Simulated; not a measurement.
# Polarisability and absorbance of two-dimensional NiH2S2 (model structure), part 2 of 2

Wanted: the polarisability per area and the absorbance of a NiH2S2 (model structure) sheet. The cell was made here by substitution or stacking, whether or not such a phase is known.

DFT, PBE+U, plane-wave PAW, default files, scalar-relativistic, independent-particle optical response without local fields.

So far: The starting structure; Relaxation.

### Step 3. Ground state and bands

The self-consistent density comes first; it also tells whether there is a gap, which decides the occupations and the need for a Drude term.

This step: DFT, PBE+U, plane-wave PAW, default files, scalar-relativistic, ground state.

input.yaml

```yaml
crystal:
  lattice:
    - [3.7843731441, 0.0022877578, 0.0]
    - [1.8902061573, 3.277901686, 0.0]
    - [0.0, 0.0, 33.5161963848]
  atoms:
    - { symbol: Ni, position: [0.6686528248, 0.6656775487, 0.2980543454], spin: 1.0 }
    - { symbol: S, position: [0.0019221809, -0.0008904431, 0.2632983336] }
    - { symbol: S, position: [0.3353101474, 0.3323126031, 0.3328106892] }
    - { symbol: H, position: [0.0014791383, 0.999907541, 0.2229093198] }
    - { symbol: H, position: [0.3353395785, 0.3318990303, 0.3731997259] }
  periodic: [true, true, false]
magnetization:
  spin_polarized: true
kpoints:
  mp_grid: { grid: [8, 8, 1] }
  band_path:
    path:
      - [0.0, 0.0, 0.0]
      - [-0.66672827, -0.33336413, 0.0]
      - [-0.33327173, -0.66663587, 0.0]
      - [0.0, -0.5, 0.0]
      - [0.0, 0.0, 0.0]
    npoints: 15
scf:
  occupations: { method: fermi_dirac, width: 0.05 }
  n_extra_bands: 10
hamiltonian:
  xc: pbe
  pseudopotentials: { kind: paw }
  hubbard: [{ species: Ni, l: d, u_eff: 6.2 }]
output:
  forces: true
  stress: true
  populations: true
  write_bands: true
```

Run with:

```
> dft run input.yaml --threads 4 --pin off --max-ram 8192MiB --backend cpu --events-out ev --progress --plain --runs-dir out
```

Numbers of over 12 decimals in the logs are rounded to 6 here.

Log:

```text
[...]
Crystal: 5 atoms, lattice volume = 415.617 Å³
Basis set: ecut = 420 eV, 8165 PW (Γ), exchange–correlation on 54×54×450 points (8 copies of the dense FFT grid, shifted against one another)
Bands: 26, of which v1, the nominal top of the filled ones, is band 16 counted from 1 (15 counted from 0)
Symmetry: 1 space group operations
[...]
k-points: 34 of 64 (time reversal used)
[...]
Starting moments: Σ|m| = 1 μB on 1 of 5 sites
[...]
SCF iter   1: F=—  HF=-7674.760984 eV  |F-HF|=—  |Δ(HF+E_count)|=         —  Δρ=5.14e-2 (↑1.94e-2 ↓5.14e-2)  dr2=1.81e1  dr2_m=1.11e0  M=0.121 μB ∫|m|=0.269 μB  β_m=0.30  ethr=3.10e-3  ⟨swp⟩=12.5  Hψ=14050  notcnv=0  defer=26
[...]
SCF iter  21: F=-7674.448416 eV  HF=-7674.448416 eV  |F-HF|=5.73e-11  |Δ(HF+E_count)|=   1.16e-8  Δρ=2.60e-7 (↑2.60e-7 ↓2.41e-7)  dr2=3.11e-10  dr2_m=2.00e-10  M=2.000 μB ∫|m|=2.065 μB  ethr=1.01e-11  ⟨swp⟩=4.3  Hψ=5997  notcnv=0
SCF 1 converged in 21 iterations: F = -7674.448416 eV  dr2 = 3.11e-10
[...]
NSCF: frozen V_eff on 61 k-points
SCF converged after 21 iterations
an eigenvalue changed by more than its tolerance at an iteration that met the thresholds in force, so the SCF went on 1 time: the last check found none over its tolerance
Magnetization: 2.0000 μB (17.0000 up, 15.0000 down)
Absolute magnetization: 2.0632 μB (∫|ρ↑−ρ↓|, with the PAW one-centre terms)
[...]
Per-site moments (μB) at R_I (Å): [(1.598662, 1.021104), (0.035040, 0.558397), (0.035040, 0.558396), (0.00368037, 0.558397), (0.00368056, 0.558396)]
Free energy (F): -7674.448416 eV
[...]
Internal energy: -7674.448416 eV  (E = F + TS)
E sigma→0 (E₀):  -7674.448416 eV
Fermi energy:    -3.269822 eV
[...]
--- Forces (eV/Å), atoms counted from 1 ---
  atom   1  Ni    -0.00002490     0.00002092     0.00003621
  atom   2  S     -0.00000355     0.00089336     0.00353029
  atom   3  S     -0.00033809    -0.00035952    -0.00356409
  atom   4  H     -0.00001017    -0.00151714    -0.00166334
  atom   5  H      0.00037673     0.00096242     0.00167570
  max |Σ_I F_I| component: 1.48e-5 eV/Å
--- 2D stress c σ (N/m, compression-positive) ---
       -0.014917       0.000930       0.000000
        0.000929      -0.022853       0.000000
        0.000000       0.000000       0.000000
  P = ½ c Tr σ = -0.0189 N/m
--- Band table (eV; the first three rows and the last of 68) ---
  k-point 0 ↑: bands = [... 12 lower, -8.4518, -4.8316, -4.8311, -4.4419, -4.4406, -1.4092, -0.7732, -0.4222, ... 6 higher]
  k-point 1 ↑: bands = [... 12 lower, -8.3376, -5.6424, -5.2078, -4.7890, -4.2956, -1.0959, -0.6155, 0.1755, ... 6 higher]
  k-point 2 ↑: bands = [... 12 lower, -8.1649, -6.8533, -5.8165, -5.6239, -4.2143, -0.5142, -0.2086, 0.5669, ... 6 higher]
  k-point 33 ↓: bands = [... 12 lower, -6.7626, -6.3510, -5.6904, -2.2645, -1.7058, 0.1454, 0.3418, 0.8431, ... 6 higher]
  the weakly bound empty levels are not read free of the cell's end (hubbard_term)
Occupation matrices written to <dir>
--- Löwdin populations: 5 sites ---
  site symbol       q [e]    m [muB]
     0     Ni     17.0253     1.5478
     1      S      6.4731     0.2216
     2      S      6.4731     0.2216
     3      H      0.8613     0.0043
     4      H      0.8613     0.0043
  spilling = 0.009557 (of n_electrons = 32.000000)
```

The job ended after 35 s (4 threads of Intel Xeon Platinum 8488C (Sapphire Rapids), shared host; peak memory 1.3 GiB; 2.3 min of CPU time).

Numbers from this step:

- free energy: -7674.4484 eV
- Fermi energy: -3.270 eV
- gap by band count: 1.895 eV
- magnetization: 2.000 μB
- absolute magnetization: 2.063 μB
- site moments: 1.599, 0.03504, 0.03504, 0.003680, 0.003681 μB
- electrons: 32
- symmetry operations: 1
- gap on the k-mesh: 1.895 eV
- gap on the path: 1.874 eV

There is a gap, 1.87 eV on the path, so no carriers' term is needed.

Both spins together. The electronic bands at the labelled points (eV, zero at the Fermi level; v1 is the highest filled band, c1 the lowest empty one):

| point | v4 | v3 | v2 | v1 | c1 | c2 | c3 | c4 |
| --- | --- | --- | --- | --- | --- | --- | --- | --- |
| Γ | -1.36 | -1.36 | -1.17 | -1.17 | 1.55 | 1.55 | 1.86 | 1.96 |
| X | -3.07 | -2.89 | -2.49 | -2.48 | 1.04 | 1.04 | 4.05 | 4.05 |
| A1 | -3.07 | -2.89 | -2.49 | -2.48 | 1.04 | 1.04 | 4.05 | 4.05 |
| Y | -3.26 | -3.08 | -2.42 | -0.94 | 1.00 | 1.56 | 3.15 | 3.42 |
| Γ | -1.36 | -1.36 | -1.17 | -1.17 | 1.55 | 1.55 | 1.86 | 1.96 |

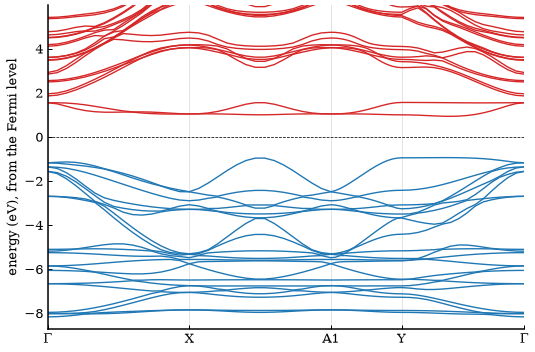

Electronic bands along the path; lines of filled and empty bands in two colours.

### Step 4. Spectrum

With the density converged, the vertical transitions are summed over the zone.

This step: DFT, PBE+U, plane-wave PAW, default files, scalar-relativistic, independent-particle optical response without local fields.

input.yaml, the sections that differ from step 3:

```yaml
kpoints:
  mp_grid: { grid: [8, 8, 1] }
scf:
  occupations: { method: gaussian, width: 0.02 }
output:
  optics:
    e_range: [0, 12]
    de: 0.05
    sigma: 0.1
    nscf_kmesh: { grid: [12, 12, 1] }
    bands: { spectra_wanted_up_to: 12 }
# crystal, magnetization, hamiltonian: as in step 3
```

Log:

```text
[...]
Crystal: 5 atoms, lattice volume = 415.617 Å³
Basis set: ecut = 420 eV, 8165 PW (Γ)
Bands: 22, of which v1, the nominal top of the filled ones, is band 16 counted from 1 (15 counted from 0)
Symmetry: 1 space group operations
[...]
k-points: 34 of 64 (time reversal used)
[...]
Starting moments: Σ|m| = 1 μB on 1 of 5 sites
[...]
SCF iter   1: F=—  HF=-7674.755177 eV  |F-HF|=—  |Δ(HF+E_count)|=         —  Δρ=5.21e-2 (↑1.93e-2 ↓5.21e-2)  dr2=1.84e1  dr2_m=1.17e0  M=0.031 μB ∫|m|=0.323 μB  β_m=0.30  ethr=3.10e-3  ⟨swp⟩=13.1  Hψ=11511  notcnv=0
[...]
SCF iter  29: F=-7674.448428 eV  HF=-7674.448428 eV  |F-HF|=6.18e-11  |Δ(HF+E_count)|=  5.82e-11  Δρ=3.32e-8 (↑1.01e-8 ↓3.32e-8)  dr2=4.38e-12  dr2_m=9.69e-13  M=2.000 μB ∫|m|=2.065 μB  ethr=1.00e-12  ⟨swp⟩=2.8  Hψ=2933  notcnv=0
SCF 1 converged in 29 iterations: F = -7674.448428 eV  dr2 = 4.38e-12
[...]
output.optics: what the bands over the 69 summed would add to eps1, eps2 and the energy-loss function is held between a lower and an upper bound (8 Lanczos steps). eps1, eps2 and their loss function (loss_summed_bands) are given on every row as the summed bands alone make them. Along an axis, on a row where the two bounds hold the loss function to about 1 % of the greater of itself and 0.5 % of |1/eps|, its cell (loss_completed) is given, with the completed eps1 and eps2 that it is formed of (a cell that is left empty reads nan in the table and null in the record). The two bounds hold it so along every axis on all 241 rows up to 12.000 eV. [rest of the remark cut]
SCF converged after 29 iterations
Magnetization: 2.0000 μB (17.0000 up, 15.0000 down)
Absolute magnetization: 2.0633 μB (∫|ρ↑−ρ↓|, with the PAW one-centre terms)
[...]
Per-site moments (μB) at R_I (Å): [(1.598659, 1.021104), (0.035040, 0.558397), (0.035041, 0.558396), (0.00367993, 0.558397), (0.00367991, 0.558396)]
Free energy (F): -7674.448428 eV
[...]
Internal energy: -7674.448428 eV  (E = F + TS)
E sigma→0 (E₀):  -7674.448428 eV
Fermi energy:    -3.260671 eV
[...]
--- Band table (eV; the first three rows and the last of 68) ---
  k-point 0 ↑: bands = [... 12 lower, -8.4518, -4.8315, -4.8310, -4.4418, -4.4405, -1.4077, -0.7719, -0.4224, ... 2 higher]
  k-point 1 ↑: bands = [... 12 lower, -8.3375, -5.6423, -5.2077, -4.7889, -4.2956, -1.0944, -0.6140, 0.1729, ... 2 higher]
  k-point 2 ↑: bands = [... 12 lower, -8.1648, -6.8532, -5.8164, -5.6238, -4.2142, -0.5127, -0.2069, 0.5669, ... 2 higher]
  k-point 33 ↓: bands = [... 12 lower, -6.7625, -6.3509, -5.6903, -2.2645, -1.7057, 0.1455, 0.3422, 0.8434, ... 2 higher]
  the weakly bound empty levels are not read free of the cell's end (hubbard_term)
Occupation matrices written to <dir>
```

Wall time 4.3 min (4 threads); peak memory 3.9 GiB.

Read-outs, printed or worked out from the files:

```
magnetization                                         : 2 μB
site moments                                          : 1.599, 0.03504, 0.03504, 0.003680, 0.003680 μB
static polarisability along x                         : 2.068 Å
onset (0.5 % absorbance, or the direct gap if higher) : 2.728 eV
strongest absorbance peak                             : 6.908 eV
peak absorbance                                       : 17.19 %
least direct gap on the mesh                          : 2.728 eV
bands summed                                          : 69
spectra valid up to                                   : 16.30 eV
program's estimate of the k-sum error in Im epsilon   : 0.1 %
electrons in the f-sum                                : 15.19
```

The absorbance of the free sheet, E ∥ x or y has structure finer than the step of the table below, so its rows give means over 0.5 eV, whole bins alone (the curve runs from 0 to 12 eV). Peaks (eV: height): 4.45: 8.42, 6.90: 17.2, 8.45: 12.0.

The absorbance of the free sheet, E ∥ x or y by photon energy; means over each step:

| photon energy (eV) | absorbance of the free sheet, E ∥ x or y (%) |
| --- | --- |
| 2.0 | 0 |
| 2.5 | 0.322 |
| 3.0 | 2.79 |
| 3.5 | 3.50 |
| 4.0 | 6.17 |
| 4.5 | 6.30 |
| 5.0 | 2.55 |
| 5.5 | 1.89 |
| 6.0 | 5.90 |
| 6.5 | 12.5 |
| 7.0 | 14.6 |
| 7.5 | 10.4 |
| 8.0 | 10.2 |
| 8.5 | 11.4 |
| 9.0 | 10.8 |
| 9.5 | 10.4 |
| 10.0 | 10.2 |
| 10.5 | 9.87 |
| 11.0 | 8.69 |
| 11.5 | 8.08 |

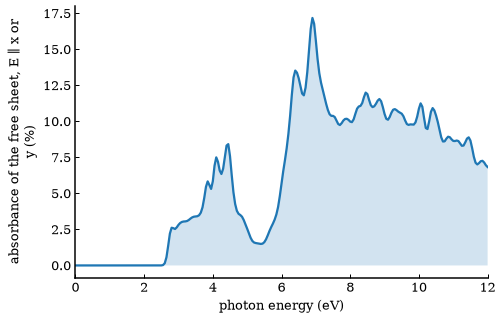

Absorbance of the free sheet, E ∥ x or y, plotted against photon energy.

The Im polarisability per area, E ∥ x or y by photon energy; read off at these points:

| photon energy (eV) | Im polarisability per area, E ∥ x or y (Å) |
| --- | --- |
| 2.00 | 0 |
| 2.50 | 0.00180 |
| 3.00 | 1.52 |
| 3.50 | 1.58 |
| 4.00 | 2.44 |
| 4.10 | 3.11 |
| 4.50 | 2.87 |
| 5.00 | 0.822 |
| 5.50 | 0.470 |
| 6.00 | 1.59 |
| 6.40 | 3.87 |
| 6.50 | 3.63 |
| 6.90 | 4.77 |
| 7.00 | 4.18 |
| 7.50 | 2.43 |
| 8.00 | 2.18 |
| 8.50 | 2.51 |
| 9.00 | 2.06 |
| 9.50 | 1.95 |
| 10.00 | 1.92 |
| 10.50 | 1.74 |
| 11.00 | 1.35 |
| 11.50 | 1.30 |
| 12.00 | 0.962 |

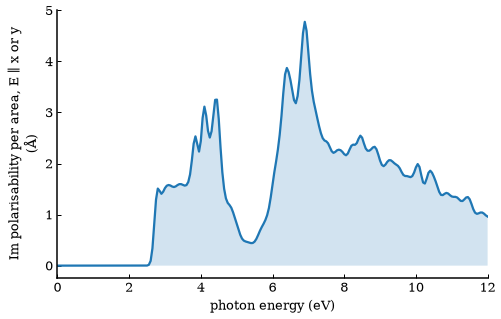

Im polarisability per area, E ∥ x or y against photon energy.

Table of Re polarisability per area, E ∥ x or y by photon energy:

| photon energy (eV) | Re polarisability per area, E ∥ x or y (Å) |
| --- | --- |
| 0 | 2.07 |
| 1 | 2.15 |
| 2 | 2.51 |
| 3 | 3.05 |
| 4 | 2.67 |
| 5 | 0.775 |
| 6 | 3.34 |
| 7 | -0.145 |
| 8 | 0.102 |
| 9 | -0.508 |
| 10 | -0.419 |
| 11 | -0.772 |
| 12 | -0.701 |

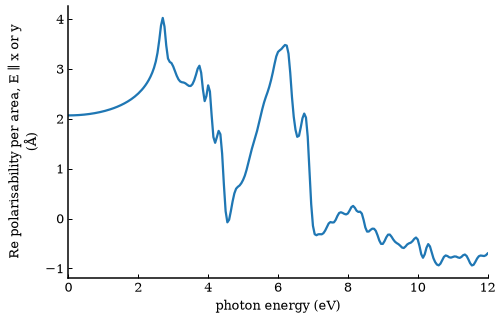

Re polarisability per area, E ∥ x or y against photon energy.

### Step 5. What came out

| Item | Value |
| --- | --- |
| gap on the path | 1.87 eV |
| static polarisability along x | 2.07 Å |
| onset (0.5 % absorbance, or the direct gap if higher) | 2.73 eV |
| strongest absorbance peak | 6.91 eV |
| peak absorbance | 17.2 % |

**Reading.** At this level (PBE+U, independent particles) the NiH2S2 sheet has a static in-plane polarisability of 2.07 Å and absorbs 0.0 % of green light at normal incidence. Lines 0.1 eV wide carry a tail of absorption under the direct gap, past the threshold already at 2.64 eV. In the base run the highest peak of the absorbance is 17.2 % of normally incident light, at 6.91 eV (E ∥ x, up to 12 eV). Excitons and phonon-assisted transitions are missing, and so are local fields. In the base run ε includes the program's bounded estimate of what the bands above those summed add. The magnetic state comes from one start and need not be the lowest. In the base run the cell is 33.5 Å high, and the in-plane polarisability is (ε − 1) times that height over 4π; a run in another cell uses its own height.

[Logs are printed without paths, hosts, clocks, repeated set-up lines and the standing remarks that a program may print on its own settings, such as how far it seeks lower states.]

[Hosts, paths, dates, database ids (printed as entryN), source tags and the programs' standing remarks are cut or masked in the printed files.]
